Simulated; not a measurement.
# CH3Br (bromomethane), step by step

We compute a geometry optimisation (singlet CH3Br, revPBE0/def2-SVP), then the harmonic vibrations (singlet CH3Br, revPBE0/def2-SVP), then the energy (singlet CH3Br, CCSD(T)/def2-TZVP), then the energy (doublet CH3Br+, UCCSD(T)/def2-TZVP), then a geometry optimisation (doublet CH3Br+, U-revPBE0/def2-SVP) of CH3Br. 

The calculation is run with an electronic-structure code.

**What was measured.**

NIST CCCBDB quotes, for the gas: dipole moment 1.81 D.

How close the calculation comes is told below.

### Step 1. The system as given

CH3Br: 5 atoms, total charge 0, spin state singlet. As SMILES, `CBr`. All atoms were displaced at random from a relaxed shape. The run starts from this shape.

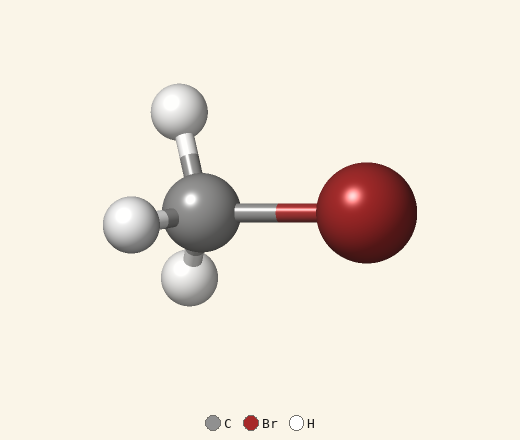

Viewed from a chosen angle; carbon grey, bromine red, hydrogen white.

### Step 2. A structure relaxation at revPBE0/def2-SVP (run 1)

File input.yaml:

```yaml
crystal:
  periodic: [false, false, false]
  atoms:
    - {symbol: C, position_ang: [-0.076723, 0.062710, 0.057355]}
    - {symbol: Br, position_ang: [1.045050, -1.121477, -0.827834]}
    - {symbol: H, position_ang: [0.556068, 0.962105, 0.413053]}
    - {symbol: H, position_ang: [-0.486496, -0.235785, 0.910535]}
    - {symbol: H, position_ang: [-0.833576, 0.401671, -0.552148]}
basis:
  gaussian: {orbitals: def2-SVP}
hamiltonian: {xc: {name: revPBE0}}
relax: {}
```

Started as:

```bash
$ dft run input.yaml --threads 1 --pin off --max-ram 2610MiB --events-out events.jsonl --progress --plain --runs-dir runs
```

The log of the run:

```text
Warning: RAYON_NUM_THREADS=1 ignored (pool sized by the plan → 1); use --threads N
The last accepted step is kept in runs//last_step.txt (removed where the run ends without a failure and the disk answers)
[... 46 lines left out ...]
Total energy: -71117.91572564 eV, -2613.5351974626 hartree
[... 5 lines left out ...]
Dipole moment:    -0.219968     0.253771     0.178114 e Å
```

Wall time 8.4 s (1 thread of Arm Neoverse V1, shared host); peak memory 0.11 GiB.

Step by step:

| step | energy from the first frame kept (eV) | largest force (eV/Å) |
| --- | --- | --- |
| 1 | 0.0000 | 5.4704 |
| 2 | -0.4762 | 1.4804 |
| 3 | -0.5114 | 0.7025 |
| 4 | -0.5211 | 0.0242 |
| 5 | -0.5211 | 0.0080 |

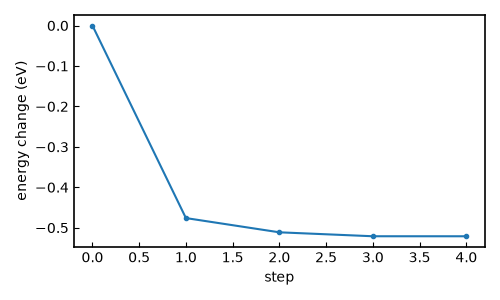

Energy along the run.

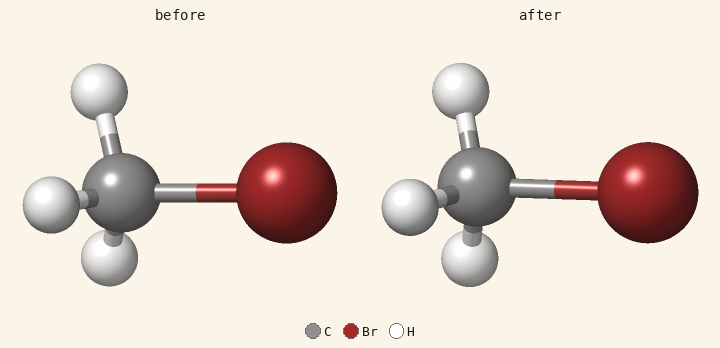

Before and after, at one scale.

After the run. Bond lengths: C1–Br2 1.936 Å, C1–H3 1.096 Å, C1–H4 1.096 Å, C1–H5 1.096 Å. Angles: Br2–C1–H3 108.4°, Br2–C1–H4 108.4°, Br2–C1–H5 108.3°, H3–C1–H4 110.6°, H3–C1–H5 110.6°, H4–C1–H5 110.6°.

### Step 3. The harmonic vibrations at revPBE0/def2-SVP (run 2)

File molecule.yaml:

```yaml
crystal:
  periodic: [false, false, false]
  atoms:
    - {symbol: C, position_ang: [-0.063300, 0.134099, 0.084630]}
    - {symbol: Br, position_ang: [1.056727, -1.158222, -0.822491]}
    - {symbol: H, position_ang: [0.559460, 0.988670, 0.373020]}
    - {symbol: H, position_ang: [-0.494327, -0.344845, 0.971274]}
    - {symbol: H, position_ang: [-0.854237, 0.449522, -0.605472]}
basis:
  gaussian: {orbitals: def2-SVP}
hamiltonian: {xc: {name: revPBE0}}
phonons: {}
```

Started as:

```bash
$ dft run molecule.yaml --threads 1 --pin off --max-ram 2610MiB --events-out events.jsonl --progress --plain --runs-dir runs
```

The log of the run:

```text
Warning: RAYON_NUM_THREADS=1 ignored (pool sized by the plan → 1); use --threads N
[... 172 lines left out ...]
Total energy: -71117.91572747 eV, -2613.5351975297 hartree
[... 5 lines left out ...]
Dipole moment:    -0.219967     0.253770     0.178114 e Å
Vibrations: 629.57 962.35 962.47 1323.91 1452.15 1452.18 3093.52 3225.62 3225.68 cm⁻¹, zero-point energy 1.012172 eV
```

Run time: 31 s. Hardware: 1 thread of Arm Neoverse V1, shared host; peak memory 0.11 GiB.

### Step 4. A single-point energy at CCSD(T)/def2-TZVP (run 3)

File input.yaml:

```yaml
crystal:
  periodic: [false, false, false]
  atoms:
    - symbol: C
      position_ang: [-0.063300, 0.134099, 0.084630]
    - symbol: Br
      position_ang: [1.056727, -1.158222, -0.822491]
    - symbol: H
      position_ang: [0.559460, 0.988670, 0.373020]
    - symbol: H
      position_ang: [-0.494327, -0.344845, 0.971274]
    - symbol: H
      position_ang: [-0.854237, 0.449522, -0.605472]
basis:
  gaussian: {orbitals: def2-TZVP}
total_charge: 0
correlation: {method: ccsd_t}
scf: {omitted_lower_state_checks: [cluster_reference]}
output: {orbitals: {seedname: orbitals}}
```

Started as:

```bash
$ dft run input.yaml --threads 1 --pin off --max-ram 2610MiB --events-out events.jsonl --progress --plain --runs-dir runs
```

The log of the run (excerpt; [...] marks lines left out):

```text
Warning: RAYON_NUM_THREADS=1 ignored (pool sized by the plan → 1); use --threads N
Functional definition: HF
  name "HF"
[...]
677 factors; integrals over basis functions are off by at most 1.1e-3 eV
[...]
mean field -71077.35786191 eV, -2612.0447234616 hartree, gradient 1.2e-6 eV, S^2 0.000000; 0 other end points of the search recorded, 0 dependent functions left out
10 core orbitals not correlated: weight in the atoms' cores, before any rotation towards them, 1.000 or more for the frozen orbitals, at most 0.000 for the correlated occupied ones
reference -71077.35786191 eV, -2612.0447234616 hartree; 12, 12 occupied and 75, 75 virtual orbitals, 677 factors
second order -12.28592680 eV of doubles, -0.00000000 eV of singles
cycle   1  -12.52900844 eV  change   -2.4e-1 eV  update   6.4e-2
[...]
cycle   8  -12.86299483 eV  change   -1.5e-5 eV  update   1.1e-5
perturbative correction -0.43723915 eV, -0.0160682425 hartree
Total energy: -71090.65809589 eV, -2612.5334980450 hartree
Checks for a lower state left out: cluster_reference
```

Run time: 7.8 s. Hardware: 1 thread of Arm Neoverse V1, shared host; peak memory 0.31 GiB.

### Step 5. The doublet cation: the energy at UCCSD(T)/def2-TZVP (run 4)

File job.yaml:

```yaml
crystal:
  periodic: [false, false, false]
  atoms:
    - {symbol: C, position_ang: [-0.063300, 0.134099, 0.084630]}
    - {symbol: Br, position_ang: [1.056727, -1.158222, -0.822491]}
    - {symbol: H, position_ang: [0.559460, 0.988670, 0.373020]}
    - {symbol: H, position_ang: [-0.494327, -0.344845, 0.971274]}
    - {symbol: H, position_ang: [-0.854237, 0.449522, -0.605472]}
basis:
  gaussian:
    orbitals: def2-TZVP
total_charge: 1
magnetization:
  spin_polarized: true
  initial_magnetization: 1
correlation:
  method: ccsd_t
scf:
  omitted_lower_state_checks: [cluster_reference]
```

Started as:

```bash
$ dft run job.yaml --threads 1 --pin off --max-ram 2610MiB --events-out events.jsonl --progress --plain --runs-dir runs
```

The log of the run (excerpt; [...] marks lines left out):

```text
Warning: RAYON_NUM_THREADS=1 ignored (pool sized by the plan → 1); use --threads N
[... 2 set-up lines as earlier in the session ...]
[...]
677 factors; integrals over basis functions are off by at most 1.1e-3 eV
[...]
mean field -71067.75600457 eV, -2611.6918617129 hartree, gradient 1.3e-10 eV, S^2 0.761021; 4 other end points of the search recorded, 0 dependent functions left out
10 core orbitals not correlated: weight in the atoms' cores, before any rotation towards them, 1.000 or more for the frozen orbitals, at most 0.000 for the correlated occupied ones
reference -71067.75600457 eV, -2611.6918617129 hartree; 12, 11 occupied and 75, 76 virtual orbitals, 677 factors
second order -11.20831471 eV of doubles, -0.00000000 eV of singles
cycle   1  -11.58655825 eV  change   -3.8e-1 eV  update   6.9e-2
[...]
cycle   9  -11.93889884 eV  change    2.2e-5 eV  update   2.9e-5
perturbative correction -0.39241535 eV, -0.0144209980 hartree
Total energy: -71080.08731876 eV, -2612.1450291509 hartree
Checks for a lower state left out: cluster_reference
```

It took 45 s on 1 thread of Arm Neoverse V1, shared host; peak memory 0.65 GiB.

### Step 6. The doublet cation: a geometry optimisation at U-revPBE0/def2-SVP (run 5)

job.yaml, as its differences from that of step 5:

```diff
@@ -9,11 +9,6 @@
 basis:
-  gaussian:
-    orbitals: def2-TZVP
+  gaussian: {orbitals: def2-SVP}
 total_charge: 1
-magnetization:
-  spin_polarized: true
-  initial_magnetization: 1
-correlation:
-  method: ccsd_t
-scf:
-  omitted_lower_state_checks: [cluster_reference]
+magnetization: {spin_polarized: true, initial_magnetization: 1}
+hamiltonian: {xc: {name: revPBE0}}
+relax: {}
```

Started as:

```bash
$ dft run job.yaml --threads 1 --pin off --max-ram 2610MiB --events-out events.jsonl --progress --plain --runs-dir runs
```

The log of the run (excerpt; [...] marks lines left out):

```text
Warning: RAYON_NUM_THREADS=1 ignored (pool sized by the plan → 1); use --threads N
[... 1 set-up line as earlier in the session ...]
[... 56 lines left out ...]
Total energy: -71107.39600733 eV, -2613.1486049451 hartree
[... 5 lines left out ...]
Dipole moment:    -0.305018     0.339157     0.222208 e Å
```

Wall time 54 s (1 thread of Arm Neoverse V1, shared host); peak memory 0.19 GiB.

Steps, from the record of the run:

```csv
step,energy from the first frame kept (eV),largest force (eV/Å)
1,0.0000,0.8551
2,-0.0371,0.3243
3,-0.0392,0.0951
4,-0.0395,0.0451
5,-0.0395,0.0143
6,-0.0395,0.0057
```

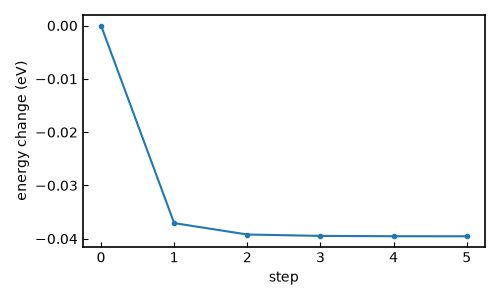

Energy along the run.

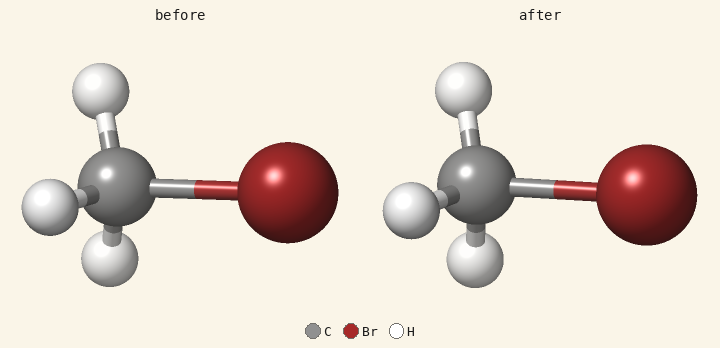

Before and after, at one scale.

After the run. Bond lengths: C1–Br2 1.915 Å, C1–H3 1.099 Å, C1–H4 1.100 Å, C1–H5 1.113 Å. Angles: Br2–C1–H3 108.2°, Br2–C1–H4 108.0°, Br2–C1–H5 103.2°, H3–C1–H4 116.3°, H3–C1–H5 110.3°, H4–C1–H5 109.9°.

### Step 7. Outcome

| quantity | value |
| --- | --- |
| run 1, revPBE0/def2-SVP: total energy at the end | -2613.53520 Eh |
| run 1, revPBE0/def2-SVP: dipole moment | 1.83 D |
| run 2, revPBE0/def2-SVP: largest force on an atom | 0.008 eV/Å |
| run 2, revPBE0/def2-SVP: lowest harmonic wavenumber | 630 cm⁻¹ |
| run 2, revPBE0/def2-SVP: highest harmonic wavenumber | 3226 cm⁻¹ |
| run 2, revPBE0/def2-SVP: zero-point energy | 97.7 kJ/mol |
| run 3, CCSD(T)/def2-TZVP: total energy | -2612.53350 Eh |
| run 3, CCSD(T)/def2-TZVP: HOMO energy (Hartree–Fock orbitals) | -10.92 eV |
| run 3, CCSD(T)/def2-TZVP: LUMO energy (Hartree–Fock orbitals) | 3.42 eV |
| run 3, CCSD(T)/def2-TZVP: HOMO–LUMO gap (Hartree–Fock orbitals) | 14.34 eV |
| run 3, CCSD(T)/def2-TZVP: correlation energy (10 core orbitals frozen) | -488.8 mEh |
| run 3, CCSD(T)/def2-TZVP: (T) correction | -16.07 mEh |
| run 3, CCSD(T)/def2-TZVP: T1 diagnostic | 0.007 |
| doublet cation, run 4: total energy | -2612.14503 Eh |
| doublet cation, run 4: correlation energy (10 core orbitals frozen) | -453.2 mEh |
| doublet cation, run 4: (T) correction | -14.42 mEh |
| doublet cation, run 4: ⟨S²⟩ of the reference determinant | 0.761 |
| doublet cation, run 4: T1 diagnostic | 0.013 |
| doublet cation, run 5: total energy at the end | -2613.14860 Eh |
| doublet cation, run 5: ⟨S²⟩ | 0.753 |
| vertical ionisation energy (to the doublet cation), CCSD(T)/def2-TZVP | 10.571 eV |
| adiabatic ionisation energy (to the doublet cation, no zero-point term), revPBE0/def2-SVP | 10.520 eV |

**Reading.** At CCSD(T)/def2-TZVP: removing an electron at fixed nuclei costs 10.57 eV (244 kcal/mol). At revPBE0/def2-SVP: the adiabatic ionisation energy (to the doublet cation, no zero-point term) is 10.52 eV (243 kcal/mol). The optimisation (run 1, revPBE0/def2-SVP) took 4 steps and changed the energy by -0.521 eV. All 9 modes (run 2, revPBE0/def2-SVP) are real, so the shape is a minimum at this level. At revPBE0/def2-SVP: The measured dipole moment is 1.81 D (NIST CCCBDB); the computed value is 0.02 D (0.9 %) too high. The triples (run 3, CCSD(T)/def2-TZVP) make up 3.3 % of the correlation energy.
